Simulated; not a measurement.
# Al2O3 (R-3c): V_Al-V_O, q = −1, part 2 of 2

Wanted: the geometry of V_Al-V_O at charge −1 in Al2O3 (R-3c), and the states that it brings. We take a cell of 80 host atoms with 1 Al and 1 O taken out.

Plane-wave PAW DFT, PBEsol; relaxation and single points of a defect supercell at fixed charge in a uniform background.

So far: The structure; Geometry, PBEsol.

## 2. Geometry, PBEsol (continued)

Level of this step: plane-wave PAW DFT, PBEsol; relaxation of all atoms of a defect supercell at fixed charge in a uniform background; PAW set soft_1.

Relaxation path:

| step | energy less that of the first step (eV) | largest force component (eV/Å) |
| --- | --- | --- |
| 1 | 0.0000 | 4.1953 |
| 2 | -2.2454 | 2.9144 |
| 3 | -3.5683 | 0.4072 |
| 4 | -3.6284 | 0.1641 |
| 5 | -3.6380 | 0.0706 |
| 6 | -3.6404 | 0.0252 |
| 7 | -3.6407 | 0.0194 |

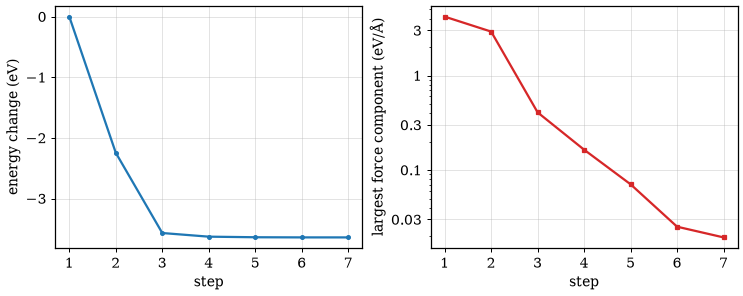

Energy and largest force along the relaxation.

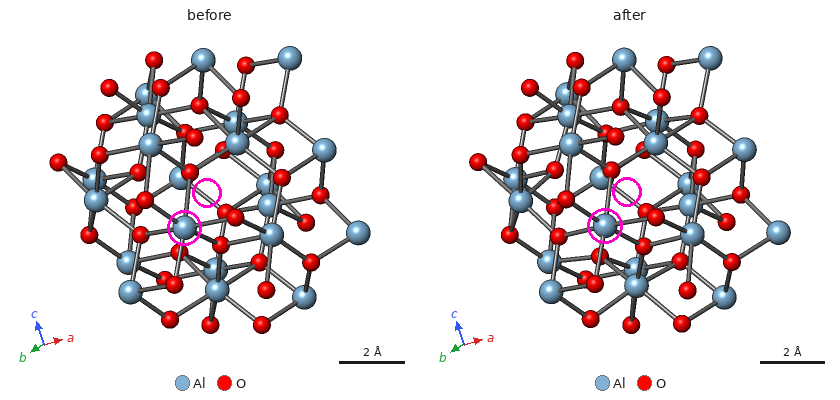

Before and after: the atoms that start within 5 Å of the centre. Al1, which moves most, is ringed if it is among them. A ring with no atom in it marks the empty centre.

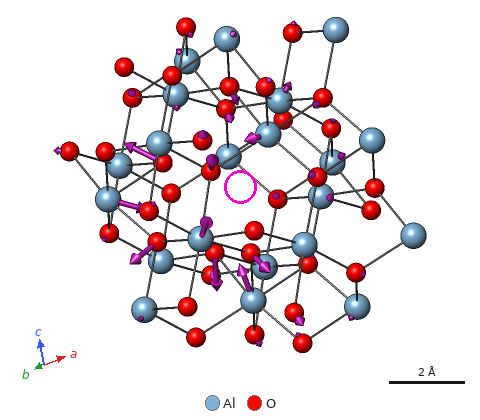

Displacements in the relaxation from the typed sites near the centre, exaggerated; the longest in the cell stands for 0.20 Å. A ring marks the centre wherever it is empty.

The atoms that moved most (Å, from the sites as typed, ahead of the random displacement):

| atom | dx | dy | dz | length |
| --- | --- | --- | --- | --- |
| Al1 | 0.002 | 0.000 | 0.200 | 0.200 |
| O25 | -0.062 | 0.140 | 0.036 | 0.158 |
| O19 | -0.103 | -0.106 | 0.040 | 0.153 |
| O24 | -0.091 | 0.003 | -0.118 | 0.150 |
| Al61 | 0.012 | -0.127 | -0.002 | 0.128 |
| Al32 | 0.099 | 0.080 | -0.001 | 0.127 |
| O17 | 0.053 | -0.071 | -0.084 | 0.122 |
| O46 | 0.054 | 0.061 | -0.090 | 0.121 |

The largest force component ends at 0.0194 eV/Å, within the tolerance of 0.02 eV/Å. The energy fell by 3.64 eV, counted from the randomly displaced start.

The atoms nearest to the centre after the run:

| atom | distance (Å) |
| --- | --- |
| O17 | 2.236 |
| Al51 | 2.240 |
| O46 | 2.301 |
| O25 | 2.384 |
| O19 | 2.388 |
| Al40 | 2.494 |
| O15 | 2.696 |
| Al52 | 2.741 |

## 3. Single point on the relaxed structure

Defect states can disperse in a cell of this size, so the energy is taken again at a 2×2×2 shifted mesh, on the relaxed structure. This run also reports how far each state near the gap is spread, and the spin density at the nuclei.

The sampling is now a 2×2×2 shifted mesh.

qm1_M2.point/input.yaml reads:

```yaml
crystal:
  checkpoint: "../qm1_M2.relax.run"
  host: checkpoint
total_charge: -1
basis:
  ecutwfc: 420
  xc_grid: 2
hamiltonian:
  xc: pbesol
  pseudopotentials: { kind: paw, paw: { folder: soft_1 }, xc_functional: pbe }
kpoints:
  mp_grid: { grid: [2, 2, 2], shift: [0.5, 0.5, 0.5] }
magnetization:
  spin_polarized: true
  initial_magnetization: 2
  spin_locking: { lock_magnetization: hard }
scf:
  occupations: { method: fermi_dirac, width: 0.01 }
  max_iter: 80
output:
  forces: true
  eigenvalues: true
  charged_corrections:
    epsilon: [3.29, 3.29, 3.26]
    static_epsilon: [9.66, 9.66, 11.75]
    defect_position: [0.525512, 0.35197, 0.449054]
  eigenstates: { localisation: true }
  populations: true
  efg: {}
  band_densities: [{ bands: [v1, v1] }, { bands: [c1, c1] }]
  write_density: true
  write_potential: true
  volumetric_format: npy
checkpoint:
  read: "../qm1_M2.relax.run"
  write: "../qm1_M2.point.run"
  compress: false
  write_wavefunctions: false
  write_every: 100000
```

The run is started by

```console
> dft run input.yaml --threads 4 --pin off --max-ram 7536MiB --backend cpu --events-out ev --progress --plain --runs-dir out
```

Numbers of over 12 decimals in the logs are rounded to 6 here.

The program printed:

```text
[...]
crystal.checkpoint: the structure is that of <dir>, a `relax` run, at its step 7: its result, under pbesol at a charge of -1 e; 78 atoms read, 0 with a starting moment; crystal.structure_sha256 for this input is
[...]
Crystal: 78 atoms, lattice volume = 684.717 Å³
Basis set: ecut = 420 eV, 13355 PW (Γ), exchange–correlation on 144×144×144 points (8 copies of the dense FFT grid, shifted against one another)
Bands: 267, of which v1, the nominal top of the filled ones, is band 188 counted from 1 (187 counted from 0)
Symmetry: 1 space group operations
[...]
k-points: 4 of 8 (time reversal used)
[...]
Stability of the state it starts from, as read at its close in the collinear treatment: not read negative (Ritz values of 1 − χ₀K, real part plus size of imaginary part, from 1.1 to 1.2, by its mixing steps under no symmetry); [...]
Starting moments: Σ|m| = 2 μB on 78 of 78 sites; this step starts from the density that it was given
[...]
iter 1 solved again at ethr=3.42e-5 eV; its pass at ethr=3.10e-3 eV (dr2=1.29e-1 eV) is discarded
SCF iter   1: F=—  HF=-42725.139749 eV  |F-HF|=—  |Δ(HF+E_count)|=         —  Δρ=3.54e-3 (↑2.87e-4 ↓3.54e-3)  dr2=1.25e-1  dr2_m=1.94e-2  M=2.000 μB ∫|m|=2.088 μB  β_m=0.30  ethr=3.42e-5  ⟨swp⟩=9.8  Hψ=15723  notcnv=0
[...]
spin=Collinear: Kerker preconditioning applied to the charge; magnetization (m = ρ↑ − ρ↓) channel mixes plain (no charge-response kernel on spin).
SCF iter   2: F=—  HF=-42725.137022 eV  |F-HF|=—  |Δ(HF+E_count)|=   2.73e-3  Δρ=1.94e-3 (↑4.74e-4 ↓1.94e-3)  dr2=3.06e-2  dr2_m=4.63e-3  M=2.000 μB ∫|m|=2.090 μB  β_m=0.26  ethr=3.32e-5  ⟨swp⟩=2.2  Hψ=2797  notcnv=0
[...]
SCF iter  14: F=-42725.134559 eV  HF=-42725.134559 eV  |F-HF|=1.01e-9  |Δ(HF+E_count)|=   1.12e-9  Δρ=3.80e-7 (↑1.12e-7 ↓3.80e-7)  dr2=1.70e-9  dr2_m=2.13e-10  M=2.000 μB ∫|m|=2.087 μB  ethr=3.98e-12  ⟨swp⟩=7.2  Hψ=9066  notcnv=0
SCF 1 converged in 14 iterations: F = -42725.134559 eV  dr2 = 1.70e-9
[...]
SCF converged after 14 iterations
[...]
Magnetization: 2.0000 μB (189.0000 up, 187.0000 down)
Absolute magnetization: 2.0906 μB (∫|ρ↑−ρ↓|, with the PAW one-centre terms)
[...]
Per-site moments (μB) at R_I (Å): [(-0.000367721, 0.764138), (0.000135871, 0.763919), (0.000249004, 0.766329), [... 75 left out ...]
Free energy (F): -42725.134559 eV
[...]
Internal energy: -42725.130849 eV  (E = F + TS)
E sigma→0 (E₀):  -42725.132704 eV
Entropy (-TS):   -0.003710 eV (-0.048 meV/atom)
Fermi energy:    8.936150 (↑ 11.953793, ↓ 7.612087) eV
[...]
--- Forces (eV/Å), atoms counted from 1 ---
  atom   1  Al     0.00662311     0.00752075    -0.04873018
  atom   2  Al    -0.00979355    -0.00005777     0.03040474
  [... 12 atoms left out ...]
  atom  15  O     -0.01806207    -0.02982967    -0.01938913
  [... 1 atom left out ...]
  atom  17  O      0.01357079     0.00908576     0.00565821
  [... 1 atom left out ...]
  atom  19  O      0.02323005     0.03376401    -0.03187882
  [... 5 atoms left out ...]
  atom  25  O      0.01358123    -0.02068160    -0.01529084
  [... 14 atoms left out ...]
  atom  40  Al    -0.02729371    -0.04992754    -0.02671993
  [... 5 atoms left out ...]
  atom  46  O     -0.01653582    -0.00689537     0.00704061
  [... 1 atom left out ...]
  atom  48  O      0.00259782     0.01748385    -0.01083766
  [... 2 atoms left out ...]
  atom  51  Al     0.01700837     0.02916988     0.08088278
  atom  52  Al    -0.01432747     0.03454328    -0.03490711
  [... 2 atoms left out ...]
  atom  55  O     -0.01226861    -0.02500783     0.02055820
  [... 23 atoms left out ...]
  max |Σ_I F_I| component: 9.80e-6 eV/Å
--- PAW observables at the nuclei: V_zz in 10²¹ V/m², potentials from the cell's mean, atoms counted from 1 ---
  [... 28 lines on atoms farther from the defect left out ...]
  atom  15  O  V_zz =    -4.225819   η = 0.3429   by run symmetry: allowed
            electrostatic potential = -624.130594 V   contact ρ = 2145.001068 e/Å³   contact ρ_s (e/Å³): all electrons +0.318001, valence +0.350641
  [... 2 lines on atoms farther from the defect left out ...]
  atom  17  O  V_zz =    -3.997322   η = 0.8431   by run symmetry: allowed
[...]
atom  19  O  V_zz =    -3.440237   η = 0.8159   by run symmetry: allowed
[...]
atom  25  O  V_zz =    -3.785702   η = 0.8779   by run symmetry: allowed
[...]
atom  40  Al V_zz =    +1.517712   η = 0.3779   by run symmetry: allowed
[...]
atom  46  O  V_zz =    -3.013719   η = 0.7880   by run symmetry: allowed
[...]
atom  48  O  V_zz =    -3.329064   η = 0.6549   by run symmetry: allowed
[...]
atom  51  Al V_zz =    +2.157789   η = 0.6483   by run symmetry: allowed
[...]
atom  52  Al V_zz =    +1.084814   η = 0.2207   by run symmetry: allowed
[...]
atom  55  O  V_zz =    -3.591956   η = 0.5837   by run symmetry: allowed
[...]
F Makov-Payne    = n/a  (the rows are of the electrons' constant alone; dft place-levels tells what screens the charge)
[...]
--- Band table (eV; the first three rows and the last of 8) ---
[...]
[... further k-points left out ...]
--- Löwdin populations: 78 sites ---
  site symbol       q [e]    m [muB]
     0     Al      1.7528    -0.0028
     1     Al      1.7549     0.0005
  [... 12 atoms left out ...]
    14      O      6.7706     0.0282
  [... 1 atom left out ...]
    16      O      6.7851     0.0770
  [... 1 atom left out ...]
    18      O      6.6962     0.2743
  [... 5 atoms left out ...]
    24      O      6.6898     0.2868
  [... 14 atoms left out ...]
    39     Al      1.9123     0.3264
  [... 5 atoms left out ...]
    45      O      6.7851     0.0881
  [... 1 atom left out ...]
    47      O      6.7762     0.0152
  [... 2 atoms left out ...]
    50     Al      1.7933     0.1391
    51     Al      1.8519     0.1864
  [... 2 atoms left out ...]
    54      O      6.7743     0.0250
  [... 23 atoms left out ...]
  spilling = 0.008096 (of n_electrons = 376.000000)
--- Band densities, each state counted as filled ---
  window                                       electrons  max residual (eV)  cut levels
  bands: [v1, v1]                    1.000000 + 1.000000             6.3e-5           0
  bands: [c1, c1]                    1.000000 + 1.000000             4.5e-4           0
```

Wall time 2.5 min (4 threads of Arm Neoverse V2, shared host); peak memory 3.9 GiB; 9.4 min of CPU time.

In the SCF lines HF is the Harris–Foulkes energy and dr2 the Hartree energy of the density residual, in eV; the loop may stop once dr2 is under the threshold and the program's other checks hold. Hψ counts applications of the Hamiltonian.

Under PBEsol at a 2×2×2 shifted mesh the largest force component on this structure is 0.10 eV/Å.

States next to the filling edge at the first k-point, on the run's own zero (eigenstates.tsv). The participation number counts the atoms that a state is spread over, of 78; bands count from 0.

| spin | band | energy (eV) | occupation | participation | largest share on | share |
| --- | --- | --- | --- | --- | --- | --- |
| down | 181 | 6.952 | 1.00 | 37.0 | O9 | 0.07 |
| down | 182 | 6.999 | 1.00 | 32.1 | O9 | 0.08 |
| down | 183 | 7.155 | 1.00 | 13.3 | O25 | 0.18 |
| down | 184 | 7.412 | 1.00 | 7.4 | O17 | 0.32 |
| down | 185 | 7.453 | 1.00 | 5.8 | O46 | 0.37 |
| down | 186 | 7.557 | 1.00 | 3.7 | O24 | 0.50 |
| down | 187 | 7.725 | 0.00 | 5.7 | O25 | 0.29 |
| down | 188 | 11.661 | 0.00 | 9.0 | Al40 | 0.24 |
| down | 189 | 13.778 | 0.00 | 72.4 | Al40 | 0.03 |
| down | 190 | 14.962 | 0.00 | 57.6 | Al51 | 0.06 |
| down | 191 | 15.326 | 0.00 | 12.7 | Al40 | 0.21 |
| up | 183 | 6.992 | 1.00 | 33.8 | O5 | 0.08 |
| up | 184 | 7.152 | 1.00 | 10.7 | O25 | 0.19 |
| up | 185 | 7.229 | 1.00 | 9.4 | O17 | 0.23 |
| up | 186 | 7.335 | 1.00 | 6.9 | O46 | 0.27 |
| up | 187 | 7.426 | 1.00 | 4.0 | O24 | 0.48 |
| up | 188 | 10.155 | 1.00 | 7.7 | Al40 | 0.28 |
| up | 189 | 13.661 | 0.00 | 74.9 | Al51 | 0.02 |
| up | 190 | 14.570 | 0.00 | 9.2 | Al51 | 0.22 |
| up | 191 | 14.821 | 0.00 | 23.5 | Al52 | 0.14 |
| up | 192 | 15.382 | 0.00 | 38.1 | Al51 | 0.09 |
| up | 193 | 16.008 | 0.00 | 42.0 | O78 | 0.07 |

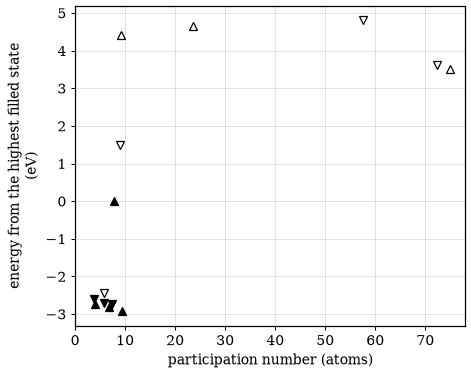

States next to the filling edge at the first k-point: energy against spread. Filled marks are occupied, open marks empty; triangles up and down are the spins.

Löwdin populations of the atoms near the centre, and their excess over far atoms of the same element, which can also hold differences between inequivalent host sites (the log counts sites from 0):

| atom | distance from the centre (Å) | electrons | excess |
| --- | --- | --- | --- |
| O17 | 2.24 | 6.785 | 0.009 |
| Al51 | 2.24 | 1.793 | 0.038 |
| O46 | 2.30 | 6.785 | 0.009 |
| O25 | 2.38 | 6.690 | -0.086 |
| O19 | 2.39 | 6.696 | -0.080 |
| Al40 | 2.49 | 1.912 | 0.157 |
| O15 | 2.70 | 6.771 | -0.005 |
| Al52 | 2.74 | 1.852 | 0.097 |

The largest moments in the atoms' spheres: O25 0.23, O19 0.22, O46 0.07, O17 0.06, O77 0.06, O74 0.05 μB.

Contact couplings A = (2/3) μ0 ge μB gN μN ρs / (2S h), for each element's most abundant magnetic isotope:

| atom | isotope | distance from the centre (Å) | contact spin density (e/Å³) | A (MHz) |
| --- | --- | --- | --- | --- |
| Al40 | 27Al | 2.49 | 2.11 | 182.6 |
| Al52 | 27Al | 2.74 | 0.729 | 62.9 |
| Al51 | 27Al | 2.24 | 0.467 | 40.3 |
| O56 | 17O | 3.47 | 0.594 | -26.7 |
| O78 | 17O | 3.29 | 0.529 | -23.7 |
| O15 | 17O | 2.70 | 0.318 | -14.3 |
| O25 | 17O | 2.38 | 0.230 | -10.3 |
| O45 | 17O | 3.60 | 0.222 | -10.0 |
| O63 | 17O | 2.93 | 0.206 | -9.2 |
| O19 | 17O | 2.39 | 0.205 | -9.2 |

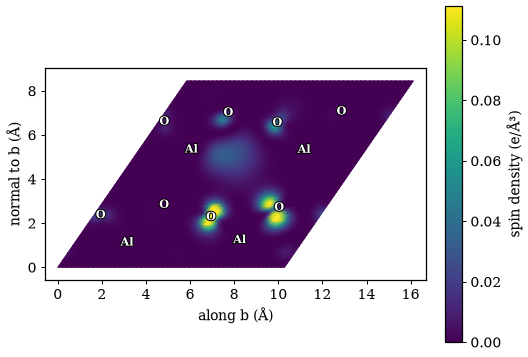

Spin density in the bc plane at fractional x = 0.526, through the centre, with atoms of O and Al within 0.45 Å of it.

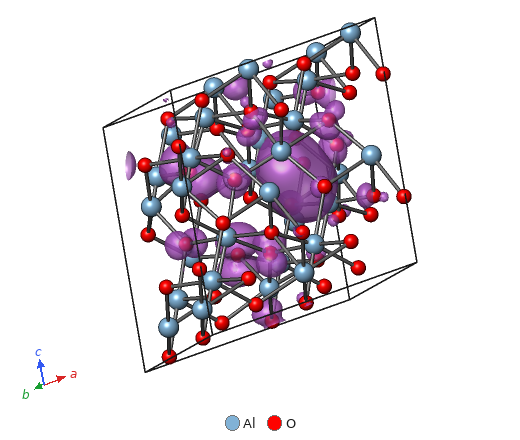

Surface of spin density = 0.021 e/Å³, which holds about 70 % of the integral of its size.

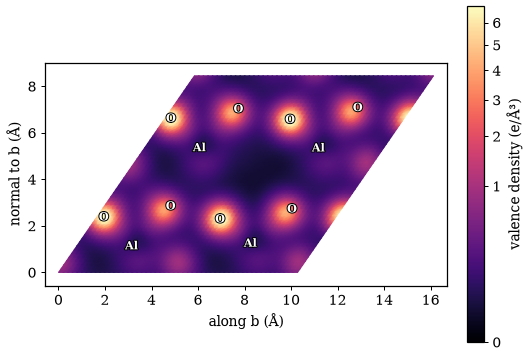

Valence density in the bc plane at fractional x = 0.526, through the centre, with atoms of O and Al within 0.45 Å of it. It is the smooth field of the valence electrons, not physical close to the nuclei. The colour scale is stretched toward low values.

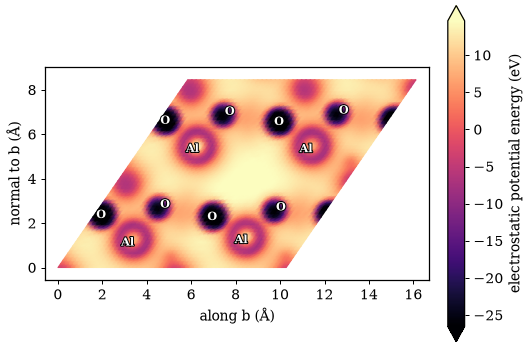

Electrostatic potential energy in the bc plane at fractional x = 0.526, through the centre, with atoms of O and Al within 0.45 Å of it. With pseudopotentials it is smooth inside the atoms' cores, unlike the true potential.

From the caveats of place-levels on the PBEsol run of this state at a 2×2×2 shifted mesh, each cut to its opening words:

- charge −1 (2 μB): its displacements don't fall off away from the defect: farther atoms stand 0.018 Å off the host's places
- charge −1 (2 μB): its moments are held at its close (magnetization.spin_locking), by a field of 1.315 eV a Bohr magneton, and its energy and levels are of the state that this [...]

## 4. Summary of results

```json
{"charge": "−1", "total moment": "2.00 μB, locked in the input", "energy over the lowest state of this charge, uncorrected": "2.96 eV", "energy gained in the first finished relaxation of this state as set up": "3.64 eV, from the randomly displaced start", "largest displacement from the ideal sites": "0.20 Å", "atoms nearest to the centre": "O 2.24, Al 2.24, O 2.30, O 2.38, O 2.39, Al 2.49 Å", "correction by place-levels, image charge and alignment (PBEsol)": "0.65 eV", "states at the filling edge": "filled in part"}
```

**Reading.** At charge −1 the cell relaxes by 3.64 eV from its start (a figure that depends in part on that start) in its first finished relaxation; after the last one (PBEsol) atoms stand up to 0.20 Å from the ideal sites. place-levels (PBEsol) holds charge −1 at 0 μB (lowest) and 2 μB (2.97 eV over the lowest), and puts (0/−1) at 0.92 eV and (−1/−2) at 4.27 eV above the valence top, with a gap of 6.04 eV. Another run of this charge, with another spin or start, lies 2.96 eV lower under PBEsol at a 2×2×2 shifted mesh, so this is not the ground state. The energy fell by 3.641 eV from the randomly displaced start; against the sites as typed, Al1 ends farthest off, by 0.20 Å. Under PBEsol at a 2×2×2 shifted mesh, some levels at the filling edge are filled in part, under a smearing of 0.01 eV. Keep in mind: PBEsol makes the gap too small and tends to spread out bound carriers.

[Logs are printed without paths, hosts, clocks, repeated set-up lines and the standing remarks that a program may print on its own settings, such as how far it seeks lower states.]

[Hosts, paths, dates, database ids (printed as entryN), source tags and the programs' standing remarks are cut or masked in the printed files.]

[A defect's name tells the site on which it was built; relaxed atoms can leave that site.]

[For some hosts the program warned that the k-mesh of the response run may be too coarse for force constants and the static dielectric constant; such warnings are not shown here.]
